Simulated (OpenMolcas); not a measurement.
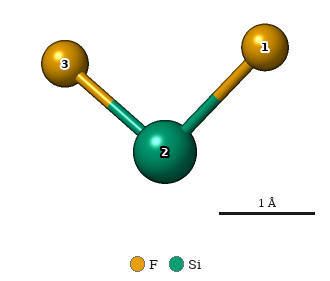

The input geometry (ball-and-stick view, seen at a tilt; atoms are numbered from 1 in the order of the input). Bond lengths as drawn: F–Si 1.60 Å.

SiF2: single-point calculation

System: SiF2, SMILES F[Si]F.
Method: B2PLYP/STO-3G, RKS (OpenMolcas 26.06).

The geometry comes from this level: PBE0-D4/def2-TZVP.

What the program printed:
```
--- Start Module: gateway ---

                                              &GATEWAY

                       available to each process: 1.9 GB of memory, 1 thread

 Basis Set     1 Label: F.STO-3G
 Basis set is read from library:.
 basistype.tbl is not found

 Basis Set     2 Label: SI.STO-3G
 Basis set is read from library:.
 basistype.tbl is not found

 Basis Set     3 Label: F.STO-3G
 Basis set is read from library:.
 basistype.tbl is not found

++    Symmetry information:
      ---------------------

                    Character Table for C1

                             E
                    a        1  x, y, xy, Rz, z, xz, Ry, yz, Rx, I
--

++    Basis set information:
      ----------------------

      Basis set label: F.STO-3G.........

      Electronic valence basis set:
      ------------------
      Associated Effective Charge   9.000000 au
      Associated Actual Charge      9.000000 au
      Nuclear Model: Point charge

      Shell  nPrim  nBasis  Cartesian Spherical Contaminant
         s       6       2        X
         p       3       1        X

      Basis set label: SI.STO-3G.........

      Electronic valence basis set:
      ------------------
      Associated Effective Charge  14.000000 au
      Associated Actual Charge     14.000000 au
      Nuclear Model: Point charge

      Shell  nPrim  nBasis  Cartesian Spherical Contaminant
         s       9       3        X
         p       6       2        X

      Basis set label: F.STO-3G.........

      Electronic valence basis set:
      ------------------
      Associated Effective Charge   9.000000 au
      Associated Actual Charge      9.000000 au
      Nuclear Model: Point charge

      Shell  nPrim  nBasis  Cartesian Spherical Contaminant
         s       6       2        X
         p       3       1        X
--

++    Molecular structure info:
      -------------------------

                    ************************************************
                    **** Cartesian Coordinates / bohr, angstrom ****
                    ************************************************

     Center  Label                x              y              z                     x              y              z
        1      F1               0.314261       2.356111       0.433503              0.166300       1.246800       0.229400
        2      SI2             -1.124198      -0.087683      -0.623799             -0.594900      -0.046400      -0.330100
        3      F3               0.809937      -2.268427       0.190295              0.428600      -1.200400       0.100700

                    ***************************************
                    *    InterNuclear Distances / bohr    *
                    ***************************************

               1 F1            2 SI2           3 F3
    1 F1       0.000000
    2 SI2      3.026414        0.000000
    3 F3       4.657381        3.026429        0.000000

                    *******************************************
                    *    InterNuclear Distances / angstrom    *
                    *******************************************

               1 F1            2 SI2           3 F3
    1 F1       0.000000
    2 SI2      1.601509        0.000000
    3 F3       2.464580        1.601517        0.000000
--

            Nuclear Potential Energy            100.65841358 au

--- Stop Module: gateway /rc=_RC_ALL_IS_WELL_ ---

--- Start Module: seward ---

                                              &SEWARD

                       available to each process: 1.9 GB of memory, 1 thread

               SEWARD will generate:
                  Multipole Moment integrals up to order  2
                  Kinetic Energy integrals
                  Nuclear Attraction integrals (point charge)
                  One-Electron Hamiltonian integrals
                  Velocity integrals
                  Orbital angular momentum around ( -0.1530  -0.0119  -0.0849 )
                  Velocity quadrupole around ( -0.1530  -0.0119  -0.0849 )
                  Two-Electron Repulsion integrals

                   Integrals are discarded if absolute value <: 1.00E-14
                   Integral cutoff threshold is set to       <: 1.00E-16

            Nuclear Potential Energy            100.65841358 au

      Basis set specifications :
      Symmetry species         a
      Basis functions           19

--- Stop Module: seward /rc=_RC_ALL_IS_WELL_ ---

--- Start Module: scf ---

                                                &SCF

                       available to each process: 1.9 GB of memory, 1 thread

 ###############################################################################
 ###     Minimized-density-differences option turned off!                    ###
 ###############################################################################
++    Input section:
      --------------

      Header of the integral files:

      Cartesian coordinates in angstrom:
      -----------------------------------------------------
      No.  Label        X            Y            Z
      -----------------------------------------------------
       1   F1         0.16630000   1.24680000   0.22940000
       2   SI2       -0.59490000  -0.04640000  -0.33010000
       3   F3         0.42860000  -1.20040000   0.10070000
      -----------------------------------------------------
      Nuclear repulsion energy =  100.65841358
--

++    Orbital specifications:
      -----------------------

      Symmetry species               1
                                     a
      Frozen orbitals                0
      Occupied orbitals             16
      Secondary orbitals             3
      Deleted orbitals               0
      Total number of orbitals      19
      Number of basis functions     19
--

      Molecular charge                           0.000

      Numerical integration parameters
      --------------------------------
      Radial quadrature type:                         MHL
      Size of radial grid:                            99
      Lebedev angular grid:                           41
      Angular grid pruned with the crowding factor:  1.00E+10
                                 and fading factor:  1.00E+01
      Screening threshold for integral computation:   1.00E-11
      Radial quadrature accuracy:                     1.00E-25
      Maximum batch size:                             128
      AO values are stored on disk
      The same grid will be used for all iterations.

      DFT functional specifications
      -----------------------------
      Using Libxc version: 6.2.2
      Please cite the following reference:
      S. Lehtola, C. Steigemann, M. J.T. Oliveira, and M. A.L. Marques.,  SoftwareX 7, 1–5 (2018) doi:10.1016/j.softx.2017.11.002

      * Becke 88
        - A. D. Becke.,  Phys. Rev. A 38, 3098 (1988) doi:10.1103/PhysRevA.38.3098
      * Lee, Yang & Parr
        - C. Lee, W. Yang, and R. G. Parr.,  Phys. Rev. B 37, 785 (1988) doi:10.1103/PhysRevB.37.785
        - B. Miehlich, A. Savin, H. Stoll, and H. Preuss.,  Chem. Phys. Lett. 157, 200 (1989) doi:10.1016/0009-2614(89)87234-3

++    Optimization specifications:
      ----------------------------

      SCF Algorithm: Conventional
      D(i)-D(i-1) density differences are used
      Number of density matrices in core                 5
      Maximum number of NDDO SCF iterations            400
      Maximum number of HF SCF iterations              400
      Threshold for SCF energy change             1.00E-10
      Threshold for density matrix                1.00E-07
      Threshold for Fock matrix                   1.00E-07
      Threshold for linear dependence             1.00E-09
      Threshold at which DIIS is turned on        1.50E-01
      Maximum depth in the DIIS procedure                5
      Maximum depth in the BFGS Hessian update          30
      Threshold at which QNR/C2DIIS is turned on  7.50E-02
      Threshold for Norm(delta) (QNR/C2DIIS)      1.00E-05
      All orbitals punched on: SCFORB
--

      Input vectors read from INPORB
      Orbital file label: *Guess orbitals

++ Convergence information
                                   B2PLYP_SCF iterations: Energy and convergence statistics

Iter     Tot. B2PLYP_SCF One-elec.       Two-elec.     Energy      Max Dij or  Max Fij      DNorm      TNorm      AccCon     Time
         Energy          Energy          Energy        Change      Delta Norm                                                in Sec.
   1  -482.167820327  -900.549357933   317.723124025   0.00E+00    9.29E-01*   1.96E-01*    8.80E+00   8.96E+01   None         0.
   2  -482.272113277  -895.842897747   312.912370888  -1.04E-01*   1.96E-01*   1.64E-01*    3.46E+00   8.94E+01   EDIIS        0.
   3  -482.528672220  -898.234218713   315.047132912  -2.57E-01*   1.76E-01*   4.60E-02*    6.53E-01   8.94E+01   EDIIS        0.
   4  -482.534483869  -897.537420062   314.344522613  -5.81E-03*   5.03E-02*   2.71E-02*    6.17E-01   8.94E+01   EDIIS        0.
   5  -482.541562906  -897.903193949   314.703217461  -7.08E-03*   5.68E-03*   4.32E-03*    1.20E-01   8.94E+01   c2DIIS       0.
   6  -482.541861139  -897.845162888   314.644888167  -2.98E-04*   1.37E-03*   4.98E-04*    2.10E-02   8.94E+01   QNRc2DIIS    0.
   7  -482.541864235  -897.844091339   314.643813523  -3.10E-06*   8.90E-04*   2.45E-04*    7.13E-03   8.94E+01   QNRc2DIIS    0.
   8  -482.541864645  -897.845538738   314.645260512  -4.10E-07*   1.60E-04*   9.78E-05*    4.14E-03   8.94E+01   QNRc2DIIS    0.
   9  -482.541864688  -897.844832433   314.644554163  -4.37E-08*   8.87E-06    3.05E-06*    6.78E-04   8.94E+01   QNRc2DIIS    0.
  10  -482.541864689  -897.844844056   314.644565786  -9.31E-11    9.08E-07    1.97E-07*    4.79E-05   8.94E+01   QNRc2DIIS    0.
  11  -482.541864689  -897.844843905   314.644565635  -6.82E-13    4.23E-07    2.40E-07*    4.80E-06   8.94E+01   QNRc2DIIS    0.
  12  -482.541864689  -897.844843884   314.644565615   4.55E-13*   8.69E-08    2.86E-08     2.15E-06   8.94E+01   QNRc2DIIS    0.
  13  -482.541864689  -897.844843839   314.644565569  -2.27E-13    3.30E-09    1.36E-09     4.98E-07   8.94E+01   QNRc2DIIS    0.

       Convergence after  13 Iterations
--

 *****************************************************************************************************************************
 *                                             SCF/KS-DFT Program, Final results                                             *
 *                                                       Final Results                                                       *
 *****************************************************************************************************************************

::    Total KS-DFT energy                            -482.5418646885
      One-electron energy                            -897.8448438389
      Two-electron energy                             314.6445655691
      Nuclear repulsion energy                        100.6584135812
      Kinetic energy (interpolated)                   476.4800182704
      Virial theorem                                    1.0127221419
      Total spin, S(S+1)                                0.0000000000
      Total spin, S                                     0.0000000000
      Max non-diagonal density matrix element           0.0000000049
      Max non-diagonal Fock matrix element              0.0000000004

      All orbitals with orbital energies smaller than  E(LUMO)+0.5 are printed

++    Molecular orbitals:
      -------------------

      Title: RKS-DFT orbitals

      Molecular orbitals for symmetry species 1: a

          Orbital            1         2         3         4         5         6         7         8         9        10
          Energy          -66.4039  -24.9326  -24.9323   -5.4207   -3.6025   -3.6019   -3.5971   -1.2237   -1.1944   -0.4751
          Occ. No.          2.0000    2.0000    2.0000    2.0000    2.0000    2.0000    2.0000    2.0000    2.0000    2.0000

          Orbital           11        12        13        14        15        16        17        18        19
          Energy           -0.3653   -0.3366   -0.3329   -0.2792   -0.2770   -0.1702    0.1623    0.4050    0.4479
          Occ. No.          2.0000    2.0000    2.0000    2.0000    2.0000    2.0000    0.0000    0.0000    0.0000

--

++    Molecular charges:
      ------------------

      Mulliken charges per centre and basis function type
      ---------------------------------------------------

                F1      SI2     F3
      1s       3.9587  5.7538  3.9587
      2px      1.8383  2.7305  1.7750
      2pz      1.7985  2.4918  1.8157
      2py      1.6959  2.4414  1.7419
      Total    9.2913 13.4173  9.2913

      N-E     -0.2913  0.5827 -0.2913

      Total electronic charge=   32.000000

      Total            charge=   -0.000000
--

++    Molecular properties:
      ---------------------

      Charge (e):
                      =   -0.0000
      Dipole Moment (debye):
      Origin of the operator (angstrom)=   -0.0810   -0.0063   -0.0449
                   X= -4.2320E-01               Y= -3.2986E-02               Z= -2.3483E-01           Total=  4.8511E-01
      Quadrupole Moment (debye*angstrom):
      Origin of the operator (angstrom)=   -0.0810   -0.0063   -0.0449
                  XX= -1.9162E+01              XY=  3.0113E-01              XZ= -1.7334E+00              YY= -2.1067E+01
                  YZ= -4.0676E-01              ZZ= -1.6919E+01
      In traceless form (debye*angstrom)
                  XX= -1.6876E-01              XY=  4.5170E-01              XZ= -2.6002E+00              YY= -3.0266E+00
                  YZ= -6.1015E-01              ZZ=  3.1954E+00
--

--- Stop Module: scf /rc=_RC_ALL_IS_WELL_ ---
--- Module scf spent 2 seconds ---

--- Start Module: mbpt2 ---

                                               &MBPT2

                       available to each process: 1.9 GB of memory, 1 thread

 ###############################################################################
 ###    WARNING: MP2 implementation intended for RHF references only         ###
 ###############################################################################
MBPT2 WARNING: Reference function according to RunFile:KS-DFT
I'll assume you know what you're doing and continue

WARNING!
Default frozen orbitals as non valence orbitals is overwritten by user input.
Default values:   4

      Cartesian coordinates in angstrom:
      -----------------------------------------------------
      No.  Label        X            Y            Z
      -----------------------------------------------------
       1   F1         0.16630000   1.24680000   0.22940000
       2   SI2       -0.59490000  -0.04640000  -0.33010000
       3   F3         0.42860000  -1.20040000   0.10070000
      -----------------------------------------------------
      Nuclear repulsion energy =  100.65841358

      Contents of RUNFILE file:
      -------------------------

      Symmetry species                           1
                                                 a
      Number of basis functions                 19
      Frozen occupied orbitals                   7
      Active occupied orbitals                   9
      Active external orbitals                   3
      Deleted external orbitals                  0

      Reference numbers of frozen occupied orbitals according to the original input sequence
      symmetry species 1                        1  2  3  4  5  6  7

      Energies of the active occupied orbitals

      symmetry species 1                    -1.223712     -1.194398     -0.475098     -0.365268     -0.336570
                                            -0.332878     -0.279161     -0.277034     -0.170220

      Energies of the active external orbitals

      symmetry species 1                     0.162284      0.405028      0.447852

      ********************************************************************************************************
      *                                               Results                                                *
      ********************************************************************************************************

 Conventional algorithm used...

       SCF energy                           =     -482.5418646885 a.u.
       Second-order correlation energy      =       -0.1170853684 a.u.

       Total energy                         =     -482.6589500570 a.u.
       Reference weight ( Cref**2 )         =        0.91441

::    Total MBPT2 energy                             -482.6589500570

       Zeroth-order energy (E0)             =     -173.6324062368 a.u.

       Shanks-type energy S1(E)             =     -482.6589944524 a.u.

       Data processing and timing information:

       Section                                              time(sec)
                                                          CPU  Elapsed

      Input data processing                              0.03      0.03
      Transformation of integrals                        0.01      0.00
      MBPT2 calculations (BJAI)                          0.00      0.00
      Total MBPT2 calculations                           0.04      0.03

--- Stop Module: mbpt2 /rc=_RC_ALL_IS_WELL_ ---

.##################.
.# Happy landing! #.
.##################.

    Timing: Wall=2.84 User=2.19 System=0.64
```

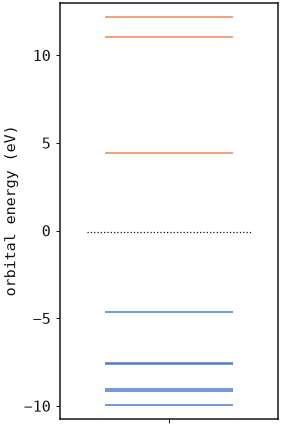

Orbital energies near the frontier; the dotted line parts filled from empty levels, and levels within 0.02 eV of each other stand side by side. Highest filled −4.63 eV, lowest empty 4.42 eV, 9.05 eV apart.

This output came from the following input.

The input:
```
* F2Si Kohn-Sham DFT

&GATEWAY
 BasLib = $CurrDir
 Coord = coord.xyz
 Basis = STO-3G
 Group = NoSym

&SEWARD
 GridInput
 Grid=UltraFine
 End of Grid

&SCF
 KSDFT = B2PLYP_SCF
 Thresholds = 1e-10 1e-07 1e-07 1e-05
 PrOrbitals = 1 1

&MBPT2
 Frozen = 7
```

File coord.xyz:
```
3

F      0.166300     1.246800     0.229400
Si    -0.594900    -0.046400    -0.330100
F      0.428600    -1.200400     0.100700
```

Command:
```bash
export MOLCAS_MEM=1860
pymolcas job.input > job.log
```

Summary:

| quantity | value |
| --- | --- |
| outcome | converged |
| total energy | −482.573478 hartree |
| SCF energy | −482.541865 hartree |
| correlation energy | −0.117085 hartree |
| basis functions | 19 |
| HOMO | −4.63 eV |
| LUMO | 4.42 eV |
| dipole moment | 0.49 debye |
| hardware | 1 thread of Arm Neoverse V2, 24 GiB of memory available, shared host |
| wall time | 3.3 s |
| peak memory | 0.37 GiB |

Remarks:

Also noted for this run: the program prints the second-order term unscaled; the energy takes 0.27 of it.
